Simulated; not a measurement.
# Preparing CaZnSi2O6 (C2/c) as a host crystal, part 3 of 4

Aim: the runs on the perfect crystal CaZnSi2O6 (C2/c) that a defect calculation needs first.

Plane-wave PAW DFT, PBEsol; relaxation of the host's cell and atoms; PAW set soft_1 (the session's first sound run).

So far. Step 3 (Dielectric tensors of the host): The principal values of the electronic dielectric tensor are 3.24, 3.29 and 3.39. The principal values of the static dielectric tensor are 8.80, 9.57 and 11.24.

**6. Defect free supercell relaxed from its symmetric sites**

This cell, the one that will hold the defects, is built from the relaxed host. Its coarser k-points can move the atoms a little, so it is relaxed from the symmetric sites, as the reference for the test of stability.

This step: plane-wave PAW DFT, PBEsol; relaxation of the defect-free supercell from its symmetric sites; PAW set soft_1.

pristine.symmetric/input.yaml

```yaml
crystal:
  lattice:
    - [4.9118505836, -4.4640230355, 0.0099564922]
    - [4.9118505836, 4.4640230355, 0.0099564922]
    - [-2.9300546302, 0.0, 10.1041957012]
  atoms:
    - { symbol: Ca, position: [0.2989950433, 0.7010049567, 0.375] }
    - { symbol: Ca, position: [0.7010049567, 0.2989950433, 0.125] }
    - { symbol: Zn, position: [0.9056077211, 0.0943922789, 0.375] }
    - { symbol: Zn, position: [0.0943922789, 0.9056077211, 0.125] }
    - { symbol: Si, position: [0.1929925842, 0.379658229, 0.1151164434] }
    - { symbol: Si, position: [0.620341771, 0.8070074158, 0.1348835566] }
    - { symbol: Si, position: [0.8070074158, 0.620341771, 0.3848835566] }
    - { symbol: Si, position: [0.379658229, 0.1929925842, 0.3651164434] }
    - { symbol: O, position: [0.331884177, 0.3703575571, 0.4976873006] }
    - { symbol: O, position: [0.6296424429, 0.668115823, 0.2523126994] }
    - { symbol: O, position: [0.668115823, 0.6296424429, 0.0023126994] }
    - { symbol: O, position: [0.3703575571, 0.331884177, 0.2476873006] }
    - { symbol: O, position: [0.1098983974, 0.6113922776, 0.1626112502] }
    - { symbol: O, position: [0.3886077224, 0.8901016026, 0.0873887498] }
    - { symbol: O, position: [0.8901016026, 0.3886077224, 0.3373887498] }
    - { symbol: O, position: [0.6113922776, 0.1098983974, 0.4126112502] }
    - { symbol: O, position: [0.2049059436, 0.0258128526, 0.3218595288] }
    - { symbol: O, position: [0.9741871474, 0.7950940564, 0.4281404712] }
    - { symbol: O, position: [0.7950940564, 0.9741871474, 0.1781404712] }
    - { symbol: O, position: [0.0258128526, 0.2049059436, 0.0718595288] }
    - { symbol: Ca, position: [0.2989950433, 0.7010049567, 0.875] }
    - { symbol: Ca, position: [0.7010049567, 0.2989950433, 0.625] }
    - { symbol: Zn, position: [0.9056077211, 0.0943922789, 0.875] }
    - { symbol: Zn, position: [0.0943922789, 0.9056077211, 0.625] }
    - { symbol: Si, position: [0.1929925842, 0.379658229, 0.6151164434] }
    - { symbol: Si, position: [0.620341771, 0.8070074158, 0.6348835566] }
    - { symbol: Si, position: [0.8070074158, 0.620341771, 0.8848835566] }
    - { symbol: Si, position: [0.379658229, 0.1929925842, 0.8651164434] }
    - { symbol: O, position: [0.331884177, 0.3703575571, 0.9976873006] }
    - { symbol: O, position: [0.6296424429, 0.668115823, 0.7523126994] }
    - { symbol: O, position: [0.668115823, 0.6296424429, 0.5023126994] }
    - { symbol: O, position: [0.3703575571, 0.331884177, 0.7476873006] }
    - { symbol: O, position: [0.1098983974, 0.6113922776, 0.6626112502] }
    - { symbol: O, position: [0.3886077224, 0.8901016026, 0.5873887498] }
    - { symbol: O, position: [0.8901016026, 0.3886077224, 0.8373887498] }
    - { symbol: O, position: [0.6113922776, 0.1098983974, 0.9126112502] }
    - { symbol: O, position: [0.2049059436, 0.0258128526, 0.8218595288] }
    - { symbol: O, position: [0.9741871474, 0.7950940564, 0.9281404712] }
    - { symbol: O, position: [0.7950940564, 0.9741871474, 0.6781404712] }
    - { symbol: O, position: [0.0258128526, 0.2049059436, 0.5718595288] }
basis:
  ecutwfc: 420
  xc_grid: 2
hamiltonian:
  xc: pbesol
  pseudopotentials: { kind: paw, paw: { folder: soft_1 }, xc_functional: pbe }
kpoints:
  mp_grid: { grid: [1, 1, 1], shift: [0.25, 0.25, 0.25] }
scf:
  occupations: { method: fermi_dirac, width: 0.01 }
  max_iter: 80
output:
  forces: true
relax:
  f_tol: 0.01
  max_steps: 60
  escape_saddle: false
checkpoint:
  write: "../pristine.symmetric.run"
  compress: false
  write_wavefunctions: false
  write_every: 100000
```

Run with:

```console
> dft run input.yaml --threads 4 --pin off --max-ram 15073MiB --backend cpu --events-out ev --progress --plain --runs-dir out
```

Numbers of over 12 decimals in the logs are rounded to 6 here.

What it wrote:

```text
[...]
Crystal: 40 atoms, lattice volume = 443.362 Å³
Basis set: ecut = 420 eV, 8653 PW (Γ), exchange–correlation on 90×90×144 points (8 copies of the dense FFT grid, shifted against one another)
Bands: 172, of which v1, the nominal top of the filled ones, is band 132 counted from 1 (131 counted from 0)
Symmetry: 8 space group operations
[...]
k-points: 1
[...]
SCF iter   1: F=—  HF=-38795.300806 eV  |F-HF|=—  |Δ(HF+E_count)|=         —  Δρ=1.03e-1  dr2=5.28e1  ethr=3.10e-3  ⟨swp⟩=8.0  Hψ=861  notcnv=0  defer=15
[...]
SCF iter  11: F=-38777.089487 eV  HF=-38777.089488 eV  |F-HF|=7.87e-7  |Δ(HF+E_count)|=   3.48e-7  Δρ=1.93e-5  dr2=1.15e-6  ethr=9.47e-10  ⟨swp⟩=4.0  Hψ=528  notcnv=0
SCF 1 converged in 11 iterations: F = -38777.089487 eV  dr2 = 1.15e-6
[...]
relax step   1: F+E_penalty+E_count = -38777.08948683 eV  Δ(F+E_penalty+E_count) = +0.000e0 eV  max|allowed force component| = 3.388e-2 eV/Å  Δτ_max = 0.0000 Å  (11 SCF iters, dr2 threshold 2.50e-6 eV, accepted)
[...]
relax step   2: F+E_penalty+E_count = -38777.09029460 eV  Δ(F+E_penalty+E_count) = -8.078e-4 eV  max|allowed force component| = 1.910e-2 eV/Å  Δτ_max = 0.0027 Å  (5 SCF iters, accepted)
relax step   3: F+E_penalty+E_count = -38777.09111809 eV  Δ(F+E_penalty+E_count) = -8.235e-4 eV  max|allowed force component| = 1.692e-2 eV/Å  Δτ_max = 0.0058 Å  (6 SCF iters, accepted)
relax step   4: F+E_penalty+E_count = -38777.09141810 eV  Δ(F+E_penalty+E_count) = -3.000e-4 eV  max|allowed force component| = 1.057e-2 eV/Å  Δτ_max = 0.0050 Å  (6 SCF iters, accepted)
SCF iter   1: F=—  HF=-38777.091557 eV  |F-HF|=—  |Δ(HF+E_count)|=         —  Δρ=2.51e-4  dr2=1.99e-4  ethr=5.78e-7  ⟨swp⟩=5.0  Hψ=368  notcnv=0  defer=35
[...]
SCF iter   5: F=-38777.091524 eV  HF=-38777.091524 eV  |F-HF|=5.60e-9  |Δ(HF+E_count)|=   9.08e-8  Δρ=3.97e-6  dr2=5.98e-8  ethr=3.79e-11  ⟨swp⟩=4.0  Hψ=568  notcnv=0
SCF 5 converged in 5 iterations: F = -38777.091524 eV  dr2 = 5.98e-8
relax step   5: F+E_penalty+E_count = -38777.09152351 eV  Δ(F+E_penalty+E_count) = -1.054e-4 eV  max|allowed force component| = 7.024e-3 eV/Å  Δτ_max = 0.0033 Å  (5 SCF iters, accepted)
SCF converged after 5 iterations
Free energy (F): -38777.091524 eV
[...]
Internal energy: -38777.091524 eV  (E = F + TS)
E sigma→0 (E₀):  -38777.091524 eV
Fermi energy:    9.204724 eV
[...]
--- Forces (eV/Å), atoms counted from 1 ---
  atom   1  Ca     0.00000000    -0.00176836     0.00000000
  atom   2  Ca    -0.00000000     0.00176836    -0.00000000
  atom   3  Zn     0.00000000    -0.00035168     0.00000000
  atom   4  Zn    -0.00000000     0.00035168    -0.00000000
  atom   5  Si     0.00702442     0.00086218    -0.00414120
  atom   6  Si    -0.00702442     0.00086218     0.00414120
  atom   7  Si    -0.00702442    -0.00086218     0.00414120
  atom   8  Si     0.00702442    -0.00086218    -0.00414120
  atom   9  O     -0.00298566     0.00140440     0.00414203
  atom  10  O      0.00298566     0.00140440    -0.00414203
  atom  11  O      0.00298566    -0.00140440    -0.00414203
  atom  12  O     -0.00298566    -0.00140440     0.00414203
  atom  13  O     -0.00327328    -0.00301486     0.00430847
  atom  14  O      0.00327328    -0.00301486    -0.00430847
  atom  15  O      0.00327328     0.00301486    -0.00430847
  atom  16  O     -0.00327328     0.00301486     0.00430847
  atom  17  O     -0.00241581    -0.00091647     0.00179497
  atom  18  O      0.00241581    -0.00091647    -0.00179497
  atom  19  O      0.00241581     0.00091647    -0.00179497
  atom  20  O     -0.00241581     0.00091647     0.00179497
  atom  21  Ca     0.00000000    -0.00176836     0.00000000
  atom  22  Ca    -0.00000000     0.00176836    -0.00000000
  atom  23  Zn     0.00000000    -0.00035168     0.00000000
  atom  24  Zn    -0.00000000     0.00035168    -0.00000000
  atom  25  Si     0.00702442     0.00086218    -0.00414120
  atom  26  Si    -0.00702442     0.00086218     0.00414120
  atom  27  Si    -0.00702442    -0.00086218     0.00414120
  atom  28  Si     0.00702442    -0.00086218    -0.00414120
  atom  29  O     -0.00298566     0.00140440     0.00414203
  atom  30  O      0.00298566     0.00140440    -0.00414203
  atom  31  O      0.00298566    -0.00140440    -0.00414203
  atom  32  O     -0.00298566    -0.00140440     0.00414203
  atom  33  O     -0.00327328    -0.00301486     0.00430847
  atom  34  O      0.00327328    -0.00301486    -0.00430847
  atom  35  O      0.00327328     0.00301486    -0.00430847
  atom  36  O     -0.00327328     0.00301486     0.00430847
  atom  37  O     -0.00241581    -0.00091647     0.00179497
  atom  38  O      0.00241581    -0.00091647    -0.00179497
  atom  39  O      0.00241581     0.00091647    -0.00179497
  atom  40  O     -0.00241581     0.00091647     0.00179497
  max |Σ_I F_I| component: 1.73e-18 eV/Å
--- Relaxed structure (5 steps of the walk, 5 accepted, 0 SCFs on fresh bases) ---
  F+E_penalty+E_count = -38777.09152351 eV   max|allowed force component| = 7.024e-3 eV/Å
  atoms:
    - { symbol: Ca, position: [0.298876, 0.701124, 0.375] }
    - { symbol: Ca, position: [0.701124, 0.298876, 0.125] }
    - { symbol: Zn, position: [0.905704, 0.094296, 0.375] }
    - { symbol: Zn, position: [0.094296, 0.905704, 0.125] }
    - { symbol: Si, position: [0.192787, 0.379438, 0.115510] }
    - { symbol: Si, position: [0.620562, 0.807213, 0.134490] }
    - { symbol: Si, position: [0.807213, 0.620562, 0.384490] }
    - { symbol: Si, position: [0.379438, 0.192787, 0.365510] }
    - { symbol: O, position: [0.333069, 0.369090, 0.498788] }
    - { symbol: O, position: [0.630910, 0.666931, 0.251212] }
    - { symbol: O, position: [0.666931, 0.630910, 0.001212] }
    - { symbol: O, position: [0.369090, 0.333069, 0.248788] }
    - { symbol: O, position: [0.109362, 0.611382, 0.161866] }
    - { symbol: O, position: [0.388618, 0.890638, 0.088134] }
    - { symbol: O, position: [0.890638, 0.388618, 0.338134] }
    - { symbol: O, position: [0.611382, 0.109362, 0.411866] }
    - { symbol: O, position: [0.204694, 0.025649, 0.322141] }
    - { symbol: O, position: [0.974351, 0.795306, 0.427859] }
    - { symbol: O, position: [0.795306, 0.974351, 0.177859] }
    - { symbol: O, position: [0.025649, 0.204694, 0.072141] }
    - { symbol: Ca, position: [0.298876, 0.701124, 0.875] }
    - { symbol: Ca, position: [0.701124, 0.298876, 0.625] }
    - { symbol: Zn, position: [0.905704, 0.094296, 0.875] }
    - { symbol: Zn, position: [0.094296, 0.905704, 0.625] }
    - { symbol: Si, position: [0.192787, 0.379438, 0.615510] }
    - { symbol: Si, position: [0.620562, 0.807213, 0.634490] }
    - { symbol: Si, position: [0.807213, 0.620562, 0.884490] }
    - { symbol: Si, position: [0.379438, 0.192787, 0.865510] }
    - { symbol: O, position: [0.333069, 0.369090, 0.998788] }
    - { symbol: O, position: [0.630910, 0.666931, 0.751212] }
    - { symbol: O, position: [0.666931, 0.630910, 0.501212] }
    - { symbol: O, position: [0.369090, 0.333069, 0.748788] }
    - { symbol: O, position: [0.109362, 0.611382, 0.661866] }
    - { symbol: O, position: [0.388618, 0.890638, 0.588134] }
    - { symbol: O, position: [0.890638, 0.388618, 0.838134] }
    - { symbol: O, position: [0.611382, 0.109362, 0.911866] }
    - { symbol: O, position: [0.204694, 0.025649, 0.822141] }
    - { symbol: O, position: [0.974351, 0.795306, 0.927859] }
    - { symbol: O, position: [0.795306, 0.974351, 0.677859] }
    - { symbol: O, position: [0.025649, 0.204694, 0.572141] }
```

The job ended after 8.2 s (4 threads of Arm Neoverse V2, shared host; peak memory 0.72 GiB; 29 s of CPU time).

Relaxation path:

```tsv
step	energy less that of the first step (eV)	largest force component (eV/Å)
1	0.0000	0.0339
2	-0.0008	0.0191
3	-0.0016	0.0169
4	-0.0019	0.0106
5	-0.0020	0.0070
```

The run keeps the 8 symmetry operations that it works with, so distortions that break them were not tested.

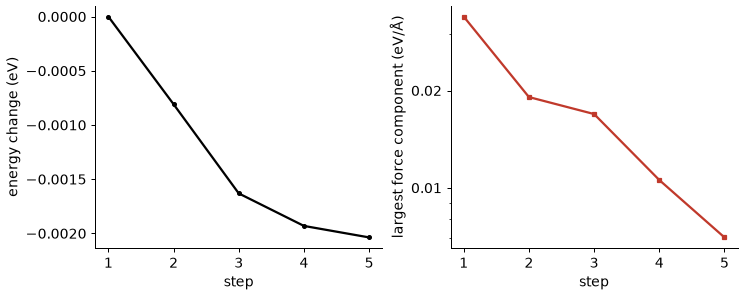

Energy and largest force along the relaxation.

The atoms that moved most (Å):

```tsv
atom	dx	dy	dz	length
O32	-0.004	0.011	0.011	0.016
O9	-0.004	-0.011	0.011	0.016
O31	0.004	0.011	-0.011	0.016
O30	0.004	-0.011	-0.011	0.016
O12	-0.004	0.011	0.011	0.016
O11	0.004	0.011	-0.011	0.016
O10	0.004	-0.011	-0.011	0.016
O29	-0.004	-0.011	0.011	0.016
```

The relaxed structure:

```xyz
40
Lattice="4.9119 -4.4640 0.0100 4.9119 4.4640 0.0100 -2.9301 0.0000 10.1042" Properties=species:S:1:pos:R:3 pbc="T T T"
Ca    3.8131    1.7956    3.7990
Ca    4.5456   -1.7956    1.2730
Zn    3.8131   -3.6221    3.7990
Zn    4.5456    3.6221    1.2730
Si    2.4722    0.8332    1.1728
Si    6.6190    0.8332    1.3731
Si    5.8864   -0.8332    3.8992
Si    1.7397   -0.8332    3.6989
O     1.9874    0.1608    5.0468
O     5.6387    0.1608    2.5512
O     6.3713   -0.1608    0.0252
O     2.7199   -0.1608    2.5208
O     3.0659    2.2410    1.6427
O     6.0253    2.2410    0.9033
O     5.2928   -2.2410    3.4293
O     2.3334   -2.2410    4.1688
O     0.1875   -0.7993    3.2573
O     7.4386   -0.7993    4.3408
O     8.1712    0.7993    1.8147
O     0.9200    0.7993    0.7312
Ca    2.3481    1.7956    8.8511
Ca    3.0806   -1.7956    6.3251
Zn    2.3481   -3.6221    8.8511
Zn    3.0806    3.6221    6.3251
Si    1.0072    0.8332    6.2249
Si    5.1539    0.8332    6.4252
Si    4.4214   -0.8332    8.9513
Si    0.2747   -0.8332    8.7510
O     0.5224    0.1608   10.0989
O     4.1737    0.1608    7.6033
O     4.9062   -0.1608    5.0773
O     1.2549   -0.1608    7.5729
O     1.6009    2.2410    6.6948
O     4.5603    2.2410    5.9554
O     3.8277   -2.2410    8.4814
O     0.8684   -2.2410    9.2209
O    -1.2775   -0.7993    8.3094
O     5.9736   -0.7993    9.3929
O     6.7061    0.7993    6.8668
O    -0.5450    0.7993    5.7833
```

From the first step to the last the energy fell by 0.002 eV, and the largest move was 0.016 Å (O32 and 7 other atoms alike).

(Part 3 of 4 ends here.)

[Logs are printed without paths, hosts, clocks, repeated set-up lines and the standing remarks that a program may print on its own settings, such as how far it seeks lower states.]

[Hosts, paths, dates, database ids (printed as entryN), source tags and the programs' standing remarks are cut or masked in the printed files.]

[Runs of the host that timed out are not shown.]

[For some hosts the program warned that the k-mesh of the response run may be too coarse for force constants and the static dielectric constant; such warnings are not always shown.]
